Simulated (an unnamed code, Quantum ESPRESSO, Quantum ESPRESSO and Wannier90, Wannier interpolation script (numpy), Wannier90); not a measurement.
# Ta2N: intrinsic spin Hall effect

Wanted: a Wannier model of Ta2N with spin–orbit coupling and its spin Hall conductivity.

Calculated with Quantum ESPRESSO and Wannier90; PBE, plane waves, spinors with spin–orbit coupling; Wannier interpolation.

### 1. The starting structure

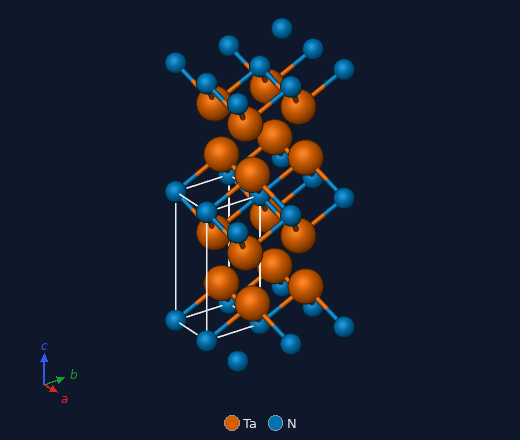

The cell as given, slightly off an axis (tantalum orange, nitrogen blue). 2×2×2 cells are drawn. Bonds to atoms that aren't drawn are left out. Some periodic images of atoms are drawn too.

The cell is taken from the Materials Project. The cell comes from a database of computed structures and need not be a phase that has been made.

### 2. Self-consistent run

Without spin–orbit coupling the spin Hall conductivity of a non-magnetic crystal vanishes, so the run uses two-component states. It also sets the energy scale for the windows of the Wannier step.

Contents of scf.in:

```
&control
  calculation = 'scf', prefix = 'w', outdir = './tmp', pseudo_dir = './pseudo'
/
&system
  ibrav = 0, nat = 3, ntyp = 2
  ecutwfc = 71
  occupations = 'smearing', smearing = 'fd', degauss = 0.003675
  nbnd = 51
  noncolin = .true., lspinorb = .true.
/
&electrons
  conv_thr = 1e-09, mixing_beta = 0.4, mixing_mode = 'plain', electron_maxstep = 100
/
CELL_PARAMETERS angstrom
 3.11286151 0.00000000 0.00000000
 -1.55643075 2.69581714 0.00000000
 0.00000000 0.00000000 4.86984100
ATOMIC_SPECIES
 Ta 1.0 Ta.upf
 N 1.0 N.upf
ATOMIC_POSITIONS crystal
 Ta 0.66666667 0.33333333 0.74528900
 Ta 0.33333333 0.66666667 0.25471100
 N 0.00000000 0.00000000 0.00000000
K_POINTS automatic
 8 8 5 0 0 0
```

Started as:

```sh
$ OMP_NUM_THREADS=1 mpirun -n 4 pw.x -nk 4 -in scf.in > scf.out
```

What it wrote:

```text
[excerpt: banner, timings and solver notes left out]
Program PWSCF v.7.5 starts
     bravais-lattice index     =            0
     lattice parameter (alat)  =       5.8825  a.u.
     unit-cell volume          =     275.7793 (a.u.)^3
     number of atoms/cell      =            3
     number of atomic types    =            2
     number of electrons       =        31.00
     number of Kohn-Sham states=           51
     kinetic-energy cutoff     =      71.0000  Ry
     charge density cutoff     =     284.0000  Ry
     scf convergence threshold =      1.0E-09
     mixing beta               =       0.4000
     number of iterations used =            8  plain     mixing
     Exchange-correlation= PBE
                           (   1   4   3   4   0   0   0)
     Non magnetic calculation with spin-orbit
     celldm(1)=   5.882456  celldm(2)=   0.000000  celldm(3)=   0.000000
     celldm(4)=   0.000000  celldm(5)=   0.000000  celldm(6)=   0.000000
     crystal axes: (cart. coord. in units of alat)
               a(1) = (   1.000000   0.000000   0.000000 )
               a(2) = (  -0.500000   0.866025   0.000000 )
               a(3) = (   0.000000   0.000000   1.564426 )
     reciprocal axes: (cart. coord. in units 2 pi/alat)
               b(1) = (  1.000000  0.577350 -0.000000 )
               b(2) = (  0.000000  1.154701  0.000000 )
               b(3) = (  0.000000 -0.000000  0.639212 )
     PseudoPot. # 1 for Ta read from file:
     ./pseudo/Ta.upf
     Pseudo is Norm-conserving + core correction, Zval = 13.0
     Generated using ONCVPSP code by D. R. Hamann
     PseudoPot. # 2 for N  read from file:
     ./pseudo/N.upf
     Pseudo is Norm-conserving + core correction, Zval =  5.0
     Generated using ONCVPSP code by D. R. Hamann
     atomic species   valence    mass     pseudopotential
     Ta               13.00     1.00000     Ta( 1.00)
     N                 5.00     1.00000     N ( 1.00)
     12 Sym. Ops., with inversion, found
   Cartesian axes
     site n.     atom                  positions (alat units)
         1        Ta     tau(   1) = (   0.5000000   0.2886751   1.1659494  )
         2        Ta     tau(   2) = (  -0.0000000   0.5773503   0.3984765  )
         3        N      tau(   3) = (   0.0000000   0.0000000   0.0000000  )
     number of k points=    40  Fermi-Dirac smearing, width (Ry)=  0.0037
                       cart. coord. in units 2pi/alat
        k(    1) = (   0.0000000   0.0000000   0.0000000), wk =   0.0031250
[... cut ...]
   -13.5024 -13.5024 -13.3955 -13.3955 -13.1345 -13.1345 -12.9888 -12.9888
     2.7283   2.7283  11.5035  11.5035  12.5017  12.5017  13.0246  13.0246
    16.3524  16.3524  16.5187  16.5187  17.5626  17.5626  19.6219  19.6219
    20.1739  20.1739  20.8482  20.8482  22.6432  22.6432  22.9156  22.9156
    23.7178  23.7178  24.0614  24.0614  25.5171  25.5171  27.2993  27.2993
    29.2455  29.2455  32.0746
          k =-0.1250 0.5052-0.1278 (  2784 PWs)   bands (ev):
   -48.9594 -48.9594 -48.9386 -48.9386 -21.9513 -21.9513 -21.8941 -21.8941
   -13.5403 -13.5403 -13.4711 -13.4711 -13.2529 -13.2529 -13.0028 -13.0028
     2.8782   2.8782  11.1174  11.1174  12.7799  12.7799  13.0169  13.0169
    15.5773  15.5773  16.9615  16.9615  17.5939  17.5939  20.5001  20.5001
    21.0290  21.0290  21.9756  21.9756  22.8433  22.8433  23.6693  23.6693
    24.0626  24.0626  24.7826  24.7826  25.8206  25.8206  26.8385  26.8385
    29.4049  29.4049  29.8249
          k =-0.1250 0.5052-0.2557 (  2793 PWs)   bands (ev):
   -48.9530 -48.9530 -48.9449 -48.9449 -21.9351 -21.9351 -21.9124 -21.9124
   -13.5822 -13.5822 -13.5075 -13.5075 -13.1520 -13.1520 -13.0162 -13.0162
     2.8598   2.8598  11.1472  11.1472  12.7398  12.7398  12.9841  12.9841
    16.3130  16.3130  17.0910  17.0910  17.6048  17.6048  19.0524  19.0524
    21.0805  21.0805  21.4091  21.4091  22.7201  22.7201  23.6765  23.6765
    24.2495  24.2495  25.0547  25.0547  26.6143  26.6143  26.9799  26.9800
    28.6643  28.6643  29.9635
     the Fermi energy is    19.4361 ev
!    total energy              =    -281.86095513 Ry
     estimated scf accuracy    <          6.6E-11 Ry
     smearing contrib. (-TS)   =      -0.00056675 Ry
     internal energy E=F+TS    =    -281.86038838 Ry
     The total energy is F=E-TS. E is the sum of the following terms:
     one-electron contribution =     -32.43268477 Ry
     hartree contribution      =      33.07531718 Ry
     xc contribution           =     -65.55747772 Ry
     ewald contribution        =    -216.94554307 Ry
     convergence has been achieved in  10 iterations
     XML data file, charge density, pseudopotentials, collected wavefunctions
     Called by init_run:
     Called by electrons:
     Called by c_bands:
     Called by *egterg:
     Called by h_psi:
                                        0.00s GPU  (     400 calls)
     General routines
     Parallel routines
=------------------------------------------------------------------------------=
   JOB DONE.
=------------------------------------------------------------------------------=
=------------------------------------------------------------------------------=
   JOB DONE.
=------------------------------------------------------------------------------=
```

Elapsed: 51 s, on 4 MPI ranks of Arm Neoverse V1, shared host.

This step gave:

```
Fermi energy : 19.44 eV
```

The run, held to time reversal, converged; its Fermi energy lies at 19.44 eV on this program's zero.

### 3. Reference path

A path that lies mostly off the mesh serves as the test of the interpolation.

Contents of bands.in:

```
&control
  calculation = 'bands', prefix = 'w', outdir = './tmp', pseudo_dir = './pseudo', verbosity = 'low'
/
&system
  ibrav = 0, nat = 3, ntyp = 2
  ecutwfc = 71
  occupations = 'smearing', smearing = 'fd', degauss = 0.003675
  nbnd = 51
  noncolin = .true., lspinorb = .true.
/
&electrons
  conv_thr = 1e-09, mixing_beta = 0.4, mixing_mode = 'plain', electron_maxstep = 100, diago_full_acc = .true.
/
CELL_PARAMETERS angstrom
 3.11286151 0.00000000 0.00000000
 -1.55643075 2.69581714 0.00000000
 0.00000000 0.00000000 4.86984100
ATOMIC_SPECIES
 Ta 1.0 Ta.upf
 N 1.0 N.upf
ATOMIC_POSITIONS crystal
 Ta 0.66666667 0.33333333 0.74528900
 Ta 0.33333333 0.66666667 0.25471100
 N 0.00000000 0.00000000 0.00000000
K_POINTS crystal_b
6
 0.00000000 0.00000000 0.00000000 10
 0.50000000 -0.00000000 0.00000000 10
 0.33333333 0.33333333 0.00000000 10
 0.00000000 0.00000000 0.00000000 10
 0.00000000 0.00000000 0.50000000 10
 0.50000000 -0.00000000 0.50000000 10
```

Started as:

```sh
$ OMP_NUM_THREADS=1 mpirun -n 4 pw.x -nk 4 -in bands.in > bands.out
```

What it wrote:

```text
[excerpt: banner, timings and solver notes left out]
[banner, memory and clock lines left out]
     bravais-lattice index     =            0
     lattice parameter (alat)  =       5.8825  a.u.
     unit-cell volume          =     275.7793 (a.u.)^3
     number of atoms/cell      =            3
     number of atomic types    =            2
     number of electrons       =        31.00
     number of Kohn-Sham states=           51
     kinetic-energy cutoff     =      71.0000  Ry
     charge density cutoff     =     284.0000  Ry
     Exchange-correlation= PBE
[...]
-48.9500 -48.9500 -48.9480 -48.9480 -21.9273 -21.9273 -21.9217 -21.9217
   -13.5926 -13.5926 -13.5496 -13.5496 -13.0624 -13.0624 -13.0429 -13.0429
     2.8251   2.8251  10.9646  10.9646  12.7491  12.7491  13.3531  13.3531
    16.1630  16.1630  17.2458  17.2458  17.2982  17.2982  19.1530  19.1530
    20.1764  20.1764  22.6652  22.6652  23.0278  23.0278  23.3946  23.3946
    23.9324  23.9324  25.7100  25.7100  26.2814  26.2814  27.1335  27.1335
    28.4205  28.4205  30.5290
     XML data file, pseudopotentials, collected wavefunctions
                                        0.00s GPU  (     535 calls)
                                        0.00s GPU  (     535 calls)
```

Elapsed: 47 s, on 4 MPI ranks.

### 4. Non-self-consistent run

This interface needs every point of a uniform mesh, without symmetry, and many empty states for the outer window.

Contents of nscf.in:

```
&control
  calculation = 'nscf', prefix = 'w', outdir = './tmp', pseudo_dir = './pseudo', verbosity = 'low'
/
&system
  ibrav = 0, nat = 3, ntyp = 2
  ecutwfc = 71
  occupations = 'smearing', smearing = 'fd', degauss = 0.003675
  nbnd = 66
  noncolin = .true., lspinorb = .true.
  nosym = .true., noinv = .true.
/
&electrons
  conv_thr = 1e-09, mixing_beta = 0.4, mixing_mode = 'plain', electron_maxstep = 100, diago_full_acc = .true.
/
CELL_PARAMETERS angstrom
 3.11286151 0.00000000 0.00000000
 -1.55643075 2.69581714 0.00000000
 0.00000000 0.00000000 4.86984100
ATOMIC_SPECIES
 Ta 1.0 Ta.upf
 N 1.0 N.upf
ATOMIC_POSITIONS crystal
 Ta 0.66666667 0.33333333 0.74528900
 Ta 0.33333333 0.66666667 0.25471100
 N 0.00000000 0.00000000 0.00000000
K_POINTS crystal
75
 0.0000000000 0.0000000000 0.0000000000 0.01333333
 0.0000000000 0.0000000000 0.3333333333 0.01333333
 0.0000000000 0.0000000000 0.6666666667 0.01333333
 ... (the rest of the uniform mesh)
```

Started as:

```sh
$ OMP_NUM_THREADS=1 mpirun -n 4 pw.x -nk 4 -in nscf.in > nscf.out
```

What it wrote:

```text
[excerpt: banner, timings and solver notes left out]
[banner, memory and clock lines left out]
     bravais-lattice index     =            0
     lattice parameter (alat)  =       5.8825  a.u.
     unit-cell volume          =     275.7793 (a.u.)^3
     number of atoms/cell      =            3
     number of atomic types    =            2
     number of electrons       =        31.00
     number of Kohn-Sham states=           66
     kinetic-energy cutoff     =      71.0000  Ry
     charge density cutoff     =     284.0000  Ry
[...]
20.5281  20.5281  21.1867  21.1867  22.8053  22.8053  23.1145  23.1145
    23.5980  23.5980  24.7006  24.7006  25.5301  25.5301  27.4697  27.4697
    29.6361  29.6361  31.2681  31.2681  33.1118  33.1118  33.8156  33.8156
    34.7815  34.7815  36.6409  36.6409  38.5843  38.5843  39.3121  39.3121
    39.9781  39.9781
     the Fermi energy is    19.3953 ev
     (compare with:    19.4361 eV, computed in scf)
     XML data file, pseudopotentials, collected wavefunctions
                                        0.00s GPU  (     736 calls)
                                        0.00s GPU  (     736 calls)
```

The job ended after 92 s (4 MPI ranks).

### 5. The interface to Wannier90

Overlaps between neighbouring points give spreads and the position operator; the spin matrices serve the spin current.

Contents of pw2wan.in:

```
&inputpp
  outdir = './tmp', prefix = 'w', seedname = 'w'
  write_mmn = .true., write_amn = .true., write_spn = .true., spn_formatted = .true.
/
```

Started as:

```sh
$ OMP_NUM_THREADS=1 mpirun -n 4 pw2wannier90.x -in pw2wan.in > pw2wannier90.out
```

What it wrote:

```text
[excerpt: banner, timings and solver notes left out]
[banner, memory and clock lines left out]
     Reading nscf_save data
     ./tmp/w.save/
     IMPORTANT: XC functional enforced from input :
     Exchange-correlation= PBE
                           (   1   4   3   4   0   0   0)
     Any further DFT definition will be discarded
     Please, verify this is what you really want
     Reading collected, re-writing distributed wavefunctions
      Spin CASE ( non-collinear )
  Wannier mode is: standalone
  -----------------
  *** Reading nnkp
  -----------------
[...]
0.500005    0.288672    1.165951  2  1  1    1.000000
[... cut ...]
  *** Compute  A projections
  Number of local k points =       75
  AMN calculated
  ---------------
  *** Compute  M
  ---------------
  Number of local k points =       75
  MMN calculated
  ------------------
  *** Compute  Spin
  ------------------
  Number of local k points =       75
  SPIN calculated
  *** Orbital terms are not computed
  *** SHC terms are not computed
  ----------------
  *** Write bands
  ----------------
  *** Plot info is not printed
  *** Parity info is not printed
  ------------
  *** Stop pp
  ------------
     Internal routines:
     Internal routines:
```

Run time: 26 s. Hardware: 4 MPI ranks.

### 6. Wannier90

Wannier90 first disentangles the subspace, then fixes the gauge.

Contents of w.win:

```
num_wann = 32
num_bands = 50
exclude_bands = 1-16
dis_win_max = 39.93
dis_froz_max = 22.44
dis_num_iter = 200
dis_conv_tol = 1e-7
dis_mix_ratio = 0.8
num_iter = 200
conv_tol = 1e-6
conv_window = 4
num_print_cycles = 50
guiding_centres = true
spinors = true
spn_formatted = true
write_u_matrices = true
begin projections
f=0.666667,0.333333,0.745289:s;d
f=0.333333,0.666667,0.254711:s;d
f=0.000000,0.000000,0.000000:s;p
end projections
begin unit_cell_cart
ang
 3.11286151 0.00000000 0.00000000
 -1.55643075 2.69581714 0.00000000
 0.00000000 0.00000000 4.86984100
end unit_cell_cart
begin atoms_frac
Ta 0.66666667 0.33333333 0.74528900
Ta 0.33333333 0.66666667 0.25471100
N 0.00000000 0.00000000 0.00000000
end atoms_frac
mp_grid = 5 5 3
begin kpoints
 0.0000000000 0.0000000000 0.0000000000
 0.0000000000 0.0000000000 0.3333333333
 0.0000000000 0.0000000000 0.6666666667
 ... (the rest of the uniform mesh)
end kpoints
```

Started as:

```sh
$ OMP_NUM_THREADS=1 mpirun -n 4 wannier90.x w > wannier90.out
```

What it wrote:

```text
[excerpt: banners, tables of k-points and intermediate centres left out]
                                    SYSTEM
                                    ------
                              Lattice Vectors (Ang)
                    a_1     3.112862   0.000000   0.000000
                    a_2    -1.556431   2.695817   0.000000
                    a_3     0.000000   0.000000   4.869841
                   Unit Cell Volume:      40.86627  (Ang^3)
                        Reciprocal-Space Vectors (Ang^-1)
                    b_1     2.018460   1.165358  -0.000000
                    b_2     0.000000   2.330716   0.000000
                    b_3     0.000000  -0.000000   1.290224
 *----------------------------------------------------------------------------*
 |   Site       Fractional Coordinate          Cartesian Coordinate (Ang)     |
 +----------------------------------------------------------------------------+
 | ta   1   0.66667   0.33333   0.74529   |    1.55643   0.89861   3.62944    |
 | ta   2   0.33333   0.66667   0.25471   |   -0.00000   1.79721   1.24040    |
 | n    1   0.00000   0.00000   0.00000   |    0.00000   0.00000   0.00000    |
 *----------------------------------------------------------------------------*
                                ------------
[... cut ...]
  WF centre and spread   14  ( -0.046830,  1.703693,  1.968224 )     2.54481310
  WF centre and spread   15  ( -0.239682,  1.740314,  1.227226 )     1.49594232
  WF centre and spread   16  ( -0.246363,  1.735703,  1.230255 )     1.49784259
  WF centre and spread   17  (  0.098927,  1.845884,  1.294499 )     1.48296763
  WF centre and spread   18  (  0.096052,  1.846387,  1.293094 )     1.48259135
  WF centre and spread   19  ( -0.009289,  1.706888,  1.254734 )     1.47652984
  WF centre and spread   20  ( -0.009633,  1.707398,  1.255591 )     1.47782693
  WF centre and spread   21  ( -0.029534,  2.165057,  1.300483 )     1.54433218
  WF centre and spread   22  ( -0.029679,  2.165249,  1.300179 )     1.54331825
  WF centre and spread   23  (  0.223501,  1.622787,  1.226842 )     1.52116759
  WF centre and spread   24  (  0.228068,  1.622941,  1.227913 )     1.51921285
  WF centre and spread   25  (  0.253840,  0.251398, -0.149714 )     0.77862403
  WF centre and spread   26  ( -0.253532, -0.237466,  0.172821 )     0.77981547
  WF centre and spread   27  (  0.014185,  0.012686,  0.399403 )     0.80093484
  WF centre and spread   28  ( -0.029485, -0.032157, -0.397240 )     0.80076693
  WF centre and spread   29  ( -0.356268,  0.092128, -0.120376 )     0.77646157
  WF centre and spread   30  (  0.358608, -0.093904,  0.111247 )     0.77607686
  WF centre and spread   31  (  0.087894, -0.356529, -0.122462 )     0.77810087
  WF centre and spread   32  ( -0.074992,  0.364141,  0.106410 )     0.77758142
  Sum of centres and spreads ( 18.677354, 32.350083, 58.438267 )    46.53580899
         Spreads (Ang^2)       Omega I      =    38.900260964
        ================       Omega D      =     0.289598572
                               Omega OD     =     7.345949474
    Final Spread (Ang^2)       Omega Total  =    46.535809010
 Writing checkpoint file w.chk... done
 *---------------------------------------------------------------------------*
 |                               PLOTTING                                    |
 *---------------------------------------------------------------------------*
 *===========================================================================*
 *===========================================================================*
 All done: wannier90 exiting
```

Wannier90's subspace iteration was stopped at its cap, which is common practice; the check of the interpolation is the first test of the model.

This step gave:

* gauge-invariant spread: 38.90 Å²
* diagonal spread: 0.2896 Å²
* off-diagonal spread: 7.346 Å²
* total spread: 46.54 Å²

(Part 1 of 2 ends here.)

[Logs and program files are shortened in this print: banners, set-up blocks, solver, clock and traceback lines can be left out without a mark of their own.]

[Logs are printed without paths, hosts, clocks, repeated set-up lines and the standing remarks that a program may print on its own settings, such as how far it seeks lower states.]

[Hosts, paths, dates, database ids (printed as entryN), source tags and the programs' standing remarks are cut or masked in the printed files.]

[Where a cell is said to come from a database of computed structures, the database is the Materials Project.]

[Lattice constants of own cells that a recipe calls measured were typed without a cited source.]
